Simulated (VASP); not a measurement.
# Density of states of SnS₂

Berndtite-2T (SnS₂), trigonal, space group P3̄m1 (No. 164), with a = 3.672 Å and c = 6.154 Å. Calculated in VASP with the SCAN functional (12 × 12 × 7 k-points). The cell was relaxed with SCAN. Zero is the top of the valence band.

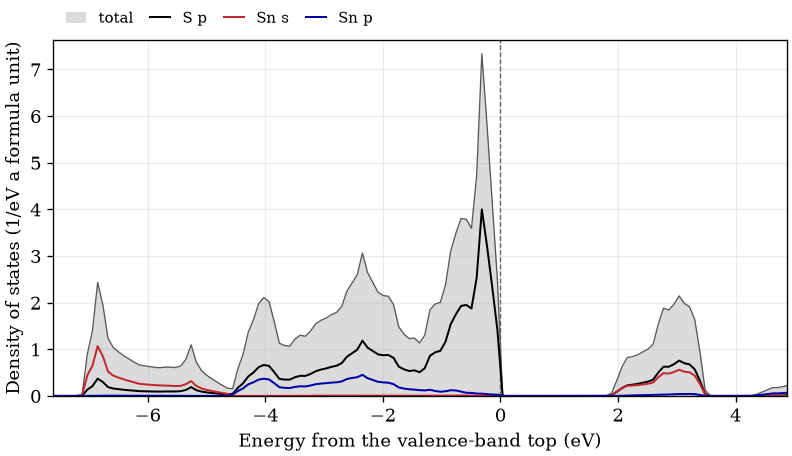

A gap of 1.88 eV parts the filled from the empty states on this mesh. From about −7.1 eV up to zero the filled states follow one another without a break and hold 12 electrons a formula unit; taken together they are mainly S p (about 40 %). The run's other 14 electrons a formula unit lie deeper. Gaps from SCAN tend to be too small. The curves by orbital and the shares of the total count only what lies inside spheres round the atoms; the rest lies between them. Spin–orbit coupling is left out.

Measured cost: 2.1 min on 2 MPI ranks of Intel Xeon Platinum 8259CL at 2.50GHz (Skylake/Cascade Lake), shared host (VASP, SCF and DOS, SCAN, SnS2, 3 atoms, k-mesh 12×12×7, cutoff 400 eV).
